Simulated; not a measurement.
# 1T-VSe₂ monolayer: what Al Kα photoemission sees of the valence band

1T-VSe₂ monolayer, with a = 3.355 Å in the plane. Calculated with the LDA functional (a plane-wave cutoff of 420 eV and 12 × 12 × 1 k-points). Each shell's density of states is weighted with its atomic cross section and its angular factor (linearly polarised light, analyser at 10°) and broadened (Gaussian of 0.45 eV, Lorentzian of 0.2 eV growing by 0.03 eV per eV of depth). Atoms further below the surface count less. Moments: V 0.2 μB, on a single atom of the cell; whether another order lies lower isn't shown here.

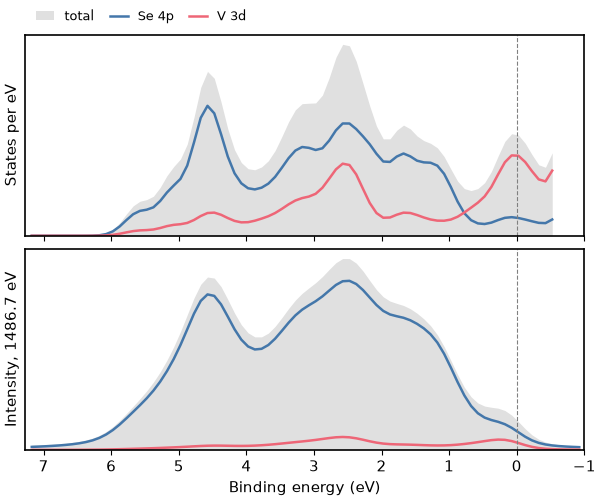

Of the filled states in the plot 30 % are V 3d, but they give 6 % of the intensity that these states yield at 1486.7 eV, since their cross section per electron is small. In the plot the spectrum peaks at 2.6 eV (Se 4p, 88 %) and 4.6 eV (Se 4p, 90 %). Another strong line lies outside the plot: Se 4s at 12.7 eV.

Kohn–Sham levels stand in for ionisation energies here, which is an approximation. The real material distorts into a charge-density wave below some temperature, which this small cell can't hold.

The run (SCF, states at listed k-points, fields at the nuclei and DOS, LDA, spin-polarised, VSe2, 3 atoms, k-mesh 12×12×1, cutoff 420 eV) took 9 s on 4 threads of Intel Xeon Platinum 8488C (Sapphire Rapids), shared host.
